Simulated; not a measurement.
## Geometry relaxation of C₂H₇GaS

C₂H₇GaS, computed with RKS PBE0-D4/def2-SVP.

The input holds or restrains some coordinates. Figures and captions count atoms from 1; the log counts them from 0 in places.

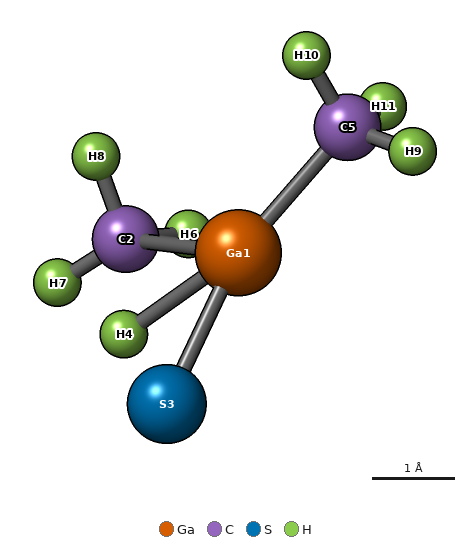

**Figure 1.** The input geometry (ball-and-stick view, seen at a tilt; atoms are numbered from 1 in the order of the input). Sticks mark near contacts. Bond lengths as drawn: C–Ga 2.05 to 2.28 Å, C–H 1.09 to 1.10 Å, Ga–H 1.88 Å and Ga–S 2.16 Å.

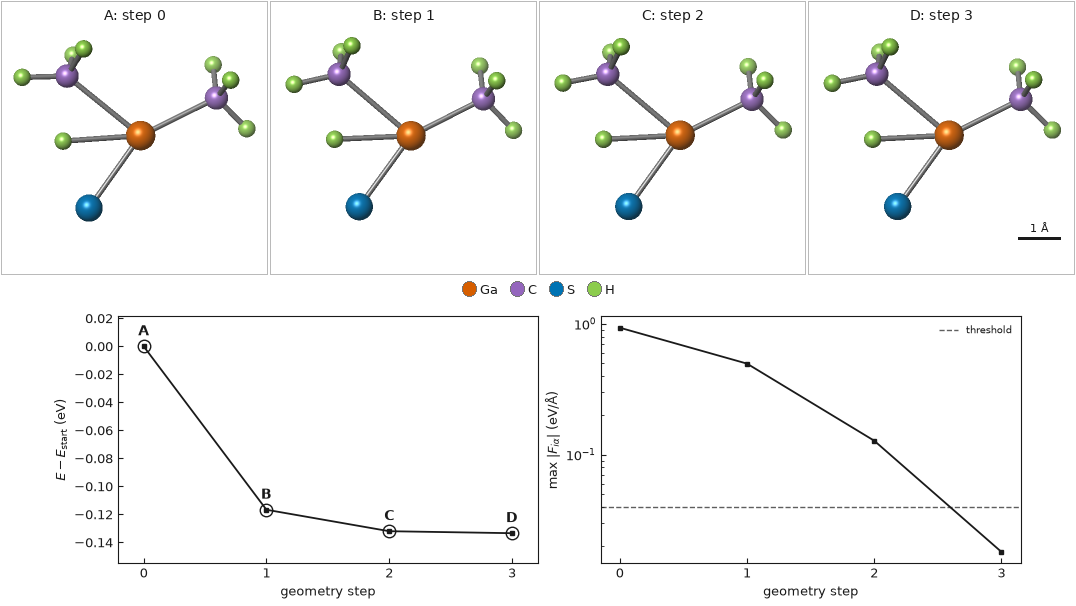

**Figure 2.** Frames of the restrained relaxation (ball-and-stick view, seen at a tilt) above the curves, on which the letters mark them (the first geometry is step 0 here and step 1 in the log).

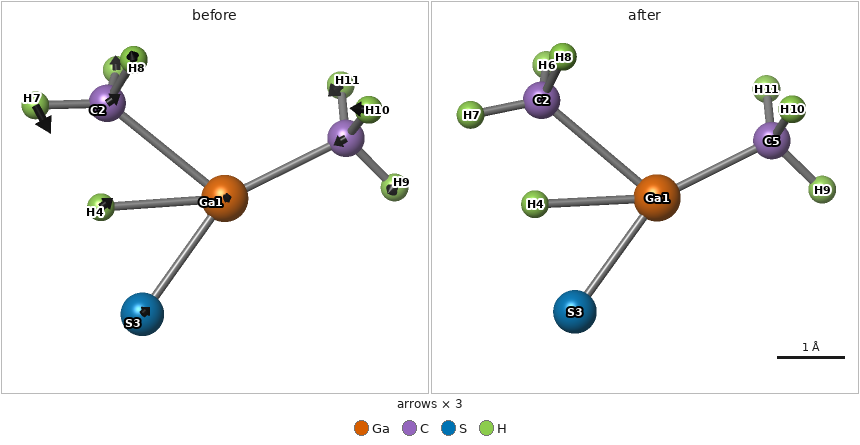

**Figure 3.** Before (left) and after (right) the restrained relaxation, at one scale (ball-and-stick view, seen at a tilt). The black arrows give the displacements, magnified 3 times. The energy falls by 0.133 eV in 3 geometry steps. The largest force component goes from 0.93 to 0.018 eV/Å. H7 moves most after the best rigid fit: 0.16 Å. By element the largest moves are H 0.16 Å, C 0.08 Å, S 0.06 Å, Ga 0.04 Å. Among the contacts that change: Ga1–C5 2.055 → 1.947 Å, Ga1–H4 1.882 → 1.855 Å, Ga1–S3 2.156 → 2.130 Å, C2–H7 1.093 → 1.105 Å. Among the angles that change: Ga1–C2–H7 139.2° → 128.2°, Ga1–C2–H8 97.4° → 101.8°, Ga1–C2–H6 98.1° → 102.3°. (Atoms are counted from 1 in the order of the input.)

The input and output of the run follow.

Input file:
```yaml
crystal:
  periodic: [false, false, false]
  atoms:
    - {symbol: Ga, position_ang: [-0.490300, 0.228900, -0.663100]}
    - {symbol: C, position_ang: [1.213900, -1.146800, -0.027300]}
    - {symbol: S, position_ang: [-0.465700, -0.483100, -2.697800]}
    - {symbol: H, position_ang: [0.609300, -1.064600, -1.476300]}
    - {symbol: C, position_ang: [-1.228500, 1.432400, 0.830000]}
    - {symbol: H, position_ang: [0.696000, -1.666300, 0.787700]}
    - {symbol: H, position_ang: [1.892500, -1.882000, -0.467700]}
    - {symbol: H, position_ang: [1.856800, -0.378800, 0.418600]}
    - {symbol: H, position_ang: [-2.206700, 1.826000, 0.535200]}
    - {symbol: H, position_ang: [-0.547300, 2.269500, 1.003500]}
    - {symbol: H, position_ang: [-1.330000, 0.864700, 1.757100]}
basis:
  gaussian: {orbitals: def2-SVP}
hamiltonian: {xc: pbe0, dispersion: d4}
relax: {f_tol: 0.04, max_steps: 150, escape_saddle: false, constraints: [{distance: [1, 3]}, {distance: [0, 1]}, {distance: [2, 3]}]}
```

Run as:
```bash
dft run in.yaml --threads 8 --pin off --events-out ev --progress --plain --max-ram 19148MiB
```

Output:
```
Functional definition: PBE0
  name "PBE0"
  cite "Adamo & Barone, J. Chem. Phys. 110, 6158 (1999) doi:10.1063/1.478522"
  cite "Perdew, Burke & Ernzerhof, Phys. Rev. Lett. 77, 3865 (1996) doi:10.1103/PhysRevLett.77.3865"
  parent pbe
  parameter a = 0.25
  parameter kappa = 0.804
  parameter beta = 0.06672455060314922
  exchange = (1 - a)*pbe_x(kappa = kappa, mu = beta*pi^2/3) + a*exact_x
  correlation = pbe_c(beta = beta)
1216 factors; integrals over basis functions are off by at most 3.2e-4 eV
mean field evaluation 1: about -65367.1804 eV, gradient 6.0e1 eV
mean field evaluation 2: about -65362.9127 eV, gradient 7.2e1 eV
mean field evaluation 4: about -65375.7653 eV, gradient 2.8e0 eV
mean field evaluation 8: about -65375.7978 eV, gradient 2.2e-1 eV
mean field evaluation 16: about -65375.7979 eV, gradient 1.3e-5 eV
mean field -65375.79791568 eV, -2402.5162600939 hartree, gradient 1.3e-5 eV, S^2 0.000000; 0 other end points of the search recorded, 0 dependent functions left out
the calculation of the forces begins
reference -65375.79794466 eV, -2402.5162611588 hartree; 33, 33 occupied and 80, 80 virtual orbitals, 1216 factors
relax step   1: F+E_penalty+E_count = -65375.98829160 eV  Δ(F+E_penalty+E_count) = +0.000e0 eV  max|allowed force component| = 9.340e-1 eV/Å  Δτ_max = 0.0000 Å  (29 SCF iters, accepted)
  distance C 1 - H 3 held at 1.572227 Å   reaction = +1.4117e-1 eV/Å
  distance Ga 0 - C 1 held at 2.280590 Å   reaction = +5.7615e-1 eV/Å
  distance S 2 - H 3 held at 1.727955 Å   reaction = +7.7343e-1 eV/Å
these checks for a lower state are left out or cut short: starts, cluster_reference, orbital_swaps, neighbouring_geometries, increment
1216 factors; integrals over basis functions are off by at most 7.5e-4 eV
mean field -65375.91139942 eV, -2402.5204305444 hartree, gradient 1.5e-5 eV, S^2 0.000000; 0 other end points of the search recorded, 0 dependent functions left out
the calculation of the forces begins
reference -65375.91142819 eV, -2402.5204316017 hartree; 33, 33 occupied and 80, 80 virtual orbitals, 1216 factors
relax step   2: F+E_penalty+E_count = -65376.10492154 eV  Δ(F+E_penalty+E_count) = -1.166e-1 eV  max|allowed force component| = 4.965e-1 eV/Å  Δτ_max = 0.1837 Å  (29 SCF iters, accepted)
  distance C 1 - H 3 held at 1.572227 Å   reaction = +2.4536e-2 eV/Å
  distance Ga 0 - C 1 held at 2.280590 Å   reaction = +6.0545e-1 eV/Å
  distance S 2 - H 3 held at 1.727955 Å   reaction = +8.4932e-1 eV/Å
these checks for a lower state are left out or cut short: starts, cluster_reference, orbital_swaps, neighbouring_geometries, increment
1216 factors; integrals over basis functions are off by at most 6.7e-4 eV
mean field -65375.92621243 eV, -2402.5209749124 hartree, gradient 4.2e-6 eV, S^2 0.000000; 0 other end points of the search recorded, 0 dependent functions left out
the calculation of the forces begins
reference -65375.92624119 eV, -2402.5209759692 hartree; 33, 33 occupied and 80, 80 virtual orbitals, 1216 factors
relax step   3: F+E_penalty+E_count = -65376.12023891 eV  Δ(F+E_penalty+E_count) = -1.532e-2 eV  max|allowed force component| = 1.279e-1 eV/Å  Δτ_max = 0.0313 Å  (30 SCF iters, accepted)
  distance C 1 - H 3 held at 1.572227 Å   reaction = +2.6894e-2 eV/Å
  distance Ga 0 - C 1 held at 2.280590 Å   reaction = +7.5034e-1 eV/Å
  distance S 2 - H 3 held at 1.727955 Å   reaction = +8.1489e-1 eV/Å
these checks for a lower state are left out or cut short: starts, cluster_reference, orbital_swaps, neighbouring_geometries, increment
1216 factors; integrals over basis functions are off by at most 7.0e-4 eV
mean field evaluation 32: about -65375.9138 eV, gradient 7.9e-1 eV
mean field -65375.92753200 eV, -2402.5210234058 hartree, gradient 4.4e-6 eV, S^2 0.000000; 0 other end points of the search recorded, 0 dependent functions left out
the calculation of the forces begins
reference -65375.92756077 eV, -2402.5210244629 hartree; 33, 33 occupied and 80, 80 virtual orbitals, 1216 factors
relax step   4: F+E_penalty+E_count = -65376.12165944 eV  Δ(F+E_penalty+E_count) = -1.421e-3 eV  max|allowed force component| = 1.807e-2 eV/Å  Δτ_max = 0.0181 Å  (30 SCF iters, accepted)
  distance C 1 - H 3 held at 1.572227 Å   reaction = +2.8115e-2 eV/Å
  distance Ga 0 - C 1 held at 2.280590 Å   reaction = +8.2617e-1 eV/Å
  distance S 2 - H 3 held at 1.727955 Å   reaction = +8.2051e-1 eV/Å
1216 factors; integrals over basis functions are off by at most 7.0e-4 eV
mean field -65375.92753200 eV, -2402.5210234058 hartree, gradient 4.4e-6 eV, S^2 0.000000; 1 other end points of the search recorded, 0 dependent functions left out
the calculation of the forces begins
reference -65375.92756077 eV, -2402.5210244629 hartree; 33, 33 occupied and 80, 80 virtual orbitals, 1216 factors
Total energy: -65376.12168821 eV, -2402.5281585149 hartree
Atom 0 at    -0.514795     0.247067    -0.639452 Å, force     0.615982    -0.494835     0.227254 eV/Å
Atom 1 at     1.196195    -1.100685     0.036690 Å, force    -0.630711     0.502660    -0.258882 eV/Å
Atom 2 at    -0.480294    -0.464569    -2.646592 Å, force     0.509636    -0.273433     0.590992 eV/Å
Atom 3 at     0.587848    -1.029368    -1.411318 Å, force    -0.494915     0.274264    -0.549599 eV/Å
Atom 4 at    -1.210111     1.386654     0.778037 Å, force    -0.001517    -0.000898    -0.010932 eV/Å
Atom 5 at     0.732542    -1.677092     0.853076 Å, force    -0.003900     0.002264    -0.004677 eV/Å
Atom 6 at     1.782140    -1.816148    -0.567362 Å, force     0.012228    -0.018075    -0.014246 eV/Å
Atom 7 at     1.912665    -0.367777     0.441533 Å, force    -0.004783    -0.001012    -0.005769 eV/Å
Atom 8 at    -2.171320     1.828611     0.480232 Å, force     0.006099     0.000692     0.006443 eV/Å
Atom 9 at    -0.490541     2.194813     0.977906 Å, force    -0.004163    -0.002894     0.013521 eV/Å
Atom 10 at    -1.344330     0.798393     1.697151 Å, force    -0.003956     0.011268     0.005896 eV/Å
Dipole moment:     0.054016     0.211477     0.749051 e Å
```

Trajectory as extended XYZ (Å, eV, eV/Å), 4 frames, from step=1 to step=4:
```
11
Properties=species:S:1:pos:R:3:forces:R:3 step=1 energy=-65375.98829
Ga   -0.4903    0.2289   -0.6631    0.1390   0.0551   0.4777
C     1.2139   -1.1468   -0.0273   -0.8118   0.7195   0.0391
S    -0.4657   -0.4831   -2.6978    0.4102  -0.0693   0.9228
H     0.6093   -1.0646   -1.4763   -0.3401   0.2295  -0.2814
C    -1.2285    1.4324    0.8300    0.4351  -0.7501  -0.9340
H     0.6960   -1.6663    0.7877   -0.1438  -0.1565   0.1599
H     1.8925   -1.8820   -0.4677    0.0377  -0.1656  -0.4557
H     1.8568   -0.3788    0.4186    0.1808   0.2083   0.0577
H    -2.2067    1.8260    0.5352   -0.1178  -0.0055  -0.1274
H    -0.5473    2.2695    1.0035    0.2100   0.1386  -0.0364
H    -1.3300    0.8647    1.7571    0.0006  -0.2040   0.1778
11
Properties=species:S:1:pos:R:3:forces:R:3 step=2 energy=-65376.10492
Ga   -0.5136    0.2519   -0.6539    0.5512  -0.3082   0.6550
C     1.1869   -1.1008    0.0385   -0.2964   0.2075  -0.2921
S    -0.4713   -0.4663   -2.6574    0.5230  -0.2739   0.6022
H     0.5896   -1.0269   -1.4139   -0.5143   0.2672  -0.5982
C    -1.2094    1.3988    0.7947    0.0747  -0.2670  -0.4965
H     0.7367   -1.6927    0.8581   -0.0161   0.0381  -0.1950
H     1.7769   -1.8141   -0.5933   -0.2080   0.2689   0.3104
H     1.9128   -0.3866    0.4721   -0.0888  -0.0456  -0.1661
H    -2.1822    1.7970    0.4762   -0.0249   0.0792   0.1023
H    -0.5055    2.2252    0.9620    0.0013   0.0415   0.0419
H    -1.3209    0.8143    1.7168   -0.0018  -0.0078   0.0361
11
Properties=species:S:1:pos:R:3:forces:R:3 step=3 energy=-65376.12024
Ga   -0.5130    0.2502   -0.6401    0.5974  -0.4679   0.2509
C     1.1943   -1.1029    0.0345   -0.5320   0.4147  -0.2474
S    -0.4788   -0.4594   -2.6479    0.5083  -0.2788   0.5832
H     0.5886   -1.0297   -1.4146   -0.4930   0.2857  -0.5382
C    -1.2105    1.3911    0.7816    0.0223  -0.0741  -0.1279
H     0.7244   -1.6786    0.8500    0.0137   0.0097  -0.0518
H     1.7895   -1.8218   -0.5657   -0.0868   0.0930   0.0674
H     1.9082   -0.3715    0.4509   -0.0298  -0.0275  -0.0451
H    -2.1802    1.8167    0.4860    0.0230   0.0032   0.0290
H    -0.4960    2.2068    0.9654   -0.0113   0.0122   0.0399
H    -1.3267    0.7990    1.6998   -0.0117   0.0299   0.0399
11
Properties=species:S:1:pos:R:3:forces:R:3 step=4 energy=-65376.12166
Ga   -0.5148    0.2471   -0.6395    0.6160  -0.4948   0.2273
C     1.1962   -1.1007    0.0367   -0.6307   0.5027  -0.2589
S    -0.4803   -0.4646   -2.6466    0.5096  -0.2734   0.5910
H     0.5878   -1.0294   -1.4113   -0.4949   0.2743  -0.5496
C    -1.2101    1.3867    0.7780   -0.0015  -0.0009  -0.0109
H     0.7325   -1.6771    0.8531   -0.0039   0.0023  -0.0047
H     1.7821   -1.8161   -0.5674    0.0122  -0.0181  -0.0142
H     1.9127   -0.3678    0.4415   -0.0048  -0.0010  -0.0058
H    -2.1713    1.8286    0.4802    0.0061   0.0007   0.0064
H    -0.4905    2.1948    0.9779   -0.0042  -0.0029   0.0135
H    -1.3443    0.7984    1.6972   -0.0040   0.0113   0.0059
```

Summary:

| quantity | value |
| --- | --- |
| outcome | converged under the restraints of the input |
| total energy | −65376.1217 eV |
| mean-field energy | −65375.9276 eV |
| dispersion energy | −0.1941 eV |
| SCF solution under orbital rotations | stable |
| largest force (length of the vector) at the end, held atoms and coordinates included | 0.847 eV/Å |
| dipole moment | 3.75 D |
| hardware | 8 threads of Arm Neoverse V1, 23 GiB of memory available, shared host |
| wall time | 6 s (CPU time 38 s) |
| peak memory | 0.29 GiB |
